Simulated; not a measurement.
AlAs: single-point calculation

AlAs (2 atoms in the cell), computed with DFT PBE, scalar-relativistic, plane waves, PAW, no spin polarisation.

The structure derives from an entry of the Crystallography Open Database. It belongs to a series of runs on one base structure; here: band edges of the strained film's bulk. Figures and captions count atoms from 1; the log counts them from 0 in places.

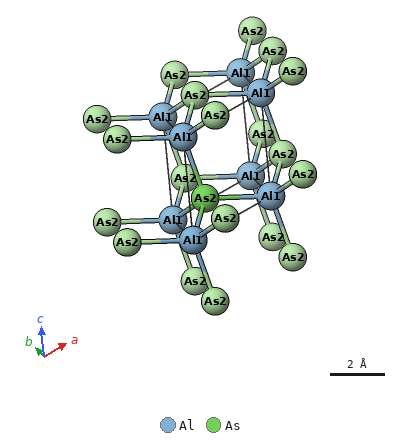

The structure (ball-and-stick view of the reduced cell, seen slightly off an axis; neighbours outside the cell are drawn fainter; atoms are numbered from 1 in the order of the input). An atom can appear more than once, as a periodic image. Near neighbours in the periodic cell (some may lie outside the picture): Al has 4 As at 2.48 Å; As has 4 Al at 2.48 Å.

**Key numbers**

```tsv
quantity	value
outcome	converged
space group (tolerance 0.01 Å)	F-43m (216)
electrons treated	18
free energy	−5394.6154 eV
Fermi energy	6.760 eV
gap on the k-point mesh	1.56 eV
gap on the band path	1.50 eV
pressure	−0.05 GPa
largest force (length of the vector)	0.004 eV/Å
hardware	1 thread of Arm Neoverse V2, 24 GiB of memory available, shared host
wall time	24 s
peak memory	0.41 GiB
```

**The input**
```yaml
crystal:
  lattice:
    - [4.0530231178, 1.03e-08, 0.0003799885]
    - [-2.02651155, 3.5100209872, -0.0003799884]
    - [2.026821312, -1.1701858301, 3.3063131712]
  atoms:
    - { symbol: Al, position: [1.58018e-05, -1.58018e-05, -7.21406e-05] }
    - { symbol: As, position: [0.7499841982, 0.2500158018, 0.7500721406] }
basis:
  ecutwfc: 420
kpoints:
  mp_grid: { grid: [9, 9, 8] }
  band_path: { path: [VBM, CBM], npoints: 2 }
hamiltonian:
  xc: pbe
scf:
  occupations: { method: gaussian, width: 0.02 }
output:
  forces: true
  stress: true
  eigenvalues: true
```

Command:
```bash
dft run input.yaml --threads 1 --pin off --max-ram 2560MiB --backend cpu --events-out ev --progress --plain --runs-dir out
```

**The program's output**
```
Engine: dft, aarch64-unknown-linux-gnu
Pseudopotentials: kind: paw
Pseudopotential: Al, paw, valence charge 3, recommended cutoff 420 eV (normal), Al.paw
Pseudopotential: As, paw, valence charge 15, recommended cutoff 420 eV (normal), As.paw
Functional definition: PBE
  parameter kappa = 0.804
  parameter beta = 0.06672455060314922
  exchange = pbe_x(kappa = kappa, mu = beta*pi^2/3)
  correlation = pbe_c(beta = beta)
Crystal: 2 atoms, lattice volume = 47.033 Å³
Basis set: ecut = 420 eV, 941 PW (Γ), exchange–correlation on 60×60×60 points (8 copies of the dense FFT grid, shifted against one another)
Bands: 13, of which v1, the nominal top of the filled ones, is band 9 counted from 1 (8 counted from 0)
Symmetry: 2 space group operations
Space group: Cm (ITA 8), of the structure as read, at distance tolerance 3.6e-5 Å
k-points: 185 of 648 (time reversal used)
Non-local potential: Al, projectors of the file, l = 0: 2, l = 1: 2, l = 2: 1
Non-local potential: As, projectors of the file, l = 0: 2, l = 1: 2, l = 2: 3, l = 3: 1
PAW form: soft (Blöchl's): semilocal exchange-correlation on the pseudo side does not see the compensation charge
PAW one-centre angular grid: Al, 110 points (default); XC on 64 Gauss nodes
PAW one-centre angular grid: As, 590 points (default); XC on 64 Gauss nodes
Initial density: superposition of atomic densities (neutral atoms: chi_scale 0, normalization atom), corrected by the library's trained network
Initial wavefunctions: pseudopotential atomic-orbital guess
Functional: x = pbe(κ = 0.804, μ = 0.2195149727645171), c = pbe(β = 0.06672455060314922)
SCF iter   1: F=—  HF=-5394.616239 eV  |F-HF|=—  |Δ(HF+E_count)|=         —  Δρ=1.82e-3  dr2=2.91e-3  ethr=1.77e-3  ⟨swp⟩=6.0  Hψ=15123  notcnv=0
preconditioner: auto → none  [insulator: Δε(μ)=1.536 eV  Ē_g=9.714 eV  σ=0.020 eV  W_gap=1.00  n_scr=14 (ndim 8)  ℏωp=15.3 eV  f_vac=0.009  D(μ)=0.00/eV (n_scr^D=0)  ε∞_Penn≈3.5]
SCF iter   2: F=—  HF=-5394.615328 eV  |F-HF|=—  |Δ(HF+E_count)|=   9.10e-4  Δρ=5.37e-4  dr2=1.39e-4  ethr=1.62e-5  ⟨swp⟩=2.1  Hψ=5109  notcnv=0
SCF iter   3: F=—  HF=-5394.615372 eV  |F-HF|=—  |Δ(HF+E_count)|=   4.32e-5  Δρ=2.14e-4  dr2=1.73e-5  ethr=7.70e-7  ⟨swp⟩=1.7  Hψ=2694  notcnv=0
SCF iter   4: F=—  HF=-5394.615390 eV  |F-HF|=—  |Δ(HF+E_count)|=   1.83e-5  Δρ=3.02e-5  dr2=2.34e-7  ethr=9.63e-8  ⟨swp⟩=2.0  Hψ=3144  notcnv=0
iter 5 did not close the SCF: its close was put off for the readings that it lacked (scf_convergence_deferred on its scf_iter line)
SCF iter   5: F=-5394.615390 eV  HF=-5394.615390 eV  |F-HF|=3.57e-8  |Δ(HF+E_count)|=   2.96e-7  Δρ=4.43e-6  dr2=1.05e-8  ethr=1.30e-9  ⟨swp⟩=2.0  Hψ=4070  notcnv=0
SCF iter   6: F=-5394.615390 eV  HF=-5394.615390 eV  |F-HF|=8.36e-10  |Δ(HF+E_count)|=   1.34e-8  Δρ=1.20e-6  dr2=4.85e-10  ethr=5.84e-11  ⟨swp⟩=2.0  Hψ=7845  notcnv=0
SCF 1 converged in 6 iterations: F = -5394.615390 eV  dr2 = 4.85e-10
  greatest PAW one-centre occupation: 0.999 electrons in one spin orbital (limit 2), on the As atom at site 1 (counted from 0), in its partial waves of l = 2
```

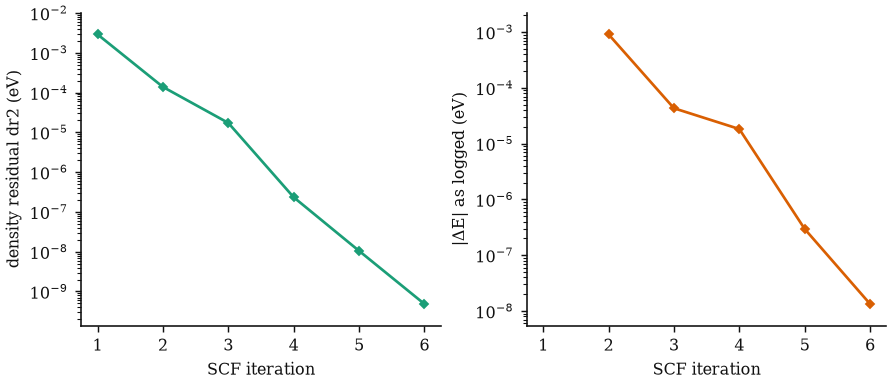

Convergence of the self-consistent field: density residual dr2 and size of the energy change against the SCF iteration. The residual falls at every step.

```
NSCF: frozen V_eff on 68 k-points
NSCF: frozen V_eff on 68 k-points
NSCF: frozen V_eff on 68 k-points
NSCF: frozen V_eff on 68 k-points
NSCF: frozen V_eff on 68 k-points
NSCF: frozen V_eff on 42 k-points
NSCF: frozen V_eff on 17 k-points
NSCF: frozen V_eff on 41 k-points
NSCF: frozen V_eff on 45 k-points
NSCF: frozen V_eff on 27 k-points
NSCF: frozen V_eff on 42 k-points
NSCF: frozen V_eff on 33 k-points
NSCF: frozen V_eff on 10 k-points
NSCF: frozen V_eff on 15 k-points
NSCF: frozen V_eff on 6 k-points
NSCF: frozen V_eff on 2 k-points
NSCF: frozen V_eff on 1 k-points
NSCF: frozen V_eff on 3 k-points
SCF converged after 6 iterations
Free energy (F): -5394.615390 eV
Harris-Foulkes:  -5394.615390 eV  (|F-HF|=8.36e-10)
Internal energy: -5394.615390 eV  (E = F + TS)
E sigma→0 (E₀):  -5394.615390 eV
Fermi energy:    6.759773 eV
--- Per-component energies (eV) ---
  E_band       = -272.726145
  E_kinetic    = 125.754594
  E_local      = -2141.637020  (includes V_loc(G=0)·N_el)
  E_nonlocal   = -660.045539
  E_hartree    = 1141.734833
  E_xc         = -118.628011
  E_vxc        = -107.820577  (∫ρ·V_xc dr)
  E_paw        = -2303.041379  (= ΣΔE_a)
  E_vpaw       = 227.552615  (= ΣTr[D̂ρ^β])
  E_aug_tail   = 0.000007  (compensation charges beyond the density's cutoff)
  E_ewald      = -1438.752875
  E_smearing   = -0.000000  (= −TS)
  E_closure    = -0.000000  (closes the sum)
  Σ components = -5394.615390   (vs F -5394.615390, Δ=0.00e0)
--- Forces (eV/Å), atoms counted from 1 ---
  atom   1  Al     0.00028368    -0.00016378    -0.00389026
  atom   2  As    -0.00028362     0.00016375     0.00389022
  max |Σ_I F_I| component: 5.17e-8 eV/Å
--- Stress (GPa, compression-positive) ---
       -0.096201       0.001707       0.000493
        0.001707      -0.094230      -0.000285
        0.000486      -0.000281       0.025803
  P = ⅓ Tr σ = -0.0549 GPa (-0.549 kbar)
--- Band table (eV; the first three rows and the last of 185) ---
  k-point 0: bands = ["-28.3975", "-28.3975", "-28.3974", "-28.3881", "-28.3881", "-5.6896", "5.9721", "5.9726", "5.9780", "7.7430", "10.2102", "10.2115", "10.2225"]
  k-point 1: bands = ["-28.3974", "-28.3974", "-28.3973", "-28.3881", "-28.3881", "-5.5439", "4.5561", "5.8174", "5.8176", "8.5446", "10.4832", "10.4843", "10.5726"]
  k-point 2: bands = ["-28.3973", "-28.3971", "-28.3971", "-28.3881", "-28.3880", "-5.1411", "2.6617", "5.5102", "5.5104", "8.4365", "10.8276", "10.8278", "12.2210"]
  k-point 184: bands = ["-28.3980", "-28.3960", "-28.3959", "-28.3885", "-28.3874", "-3.8393", "0.7547", "3.3795", "3.9779", "7.8172", "8.9843", "15.2738", "15.2747"]
```
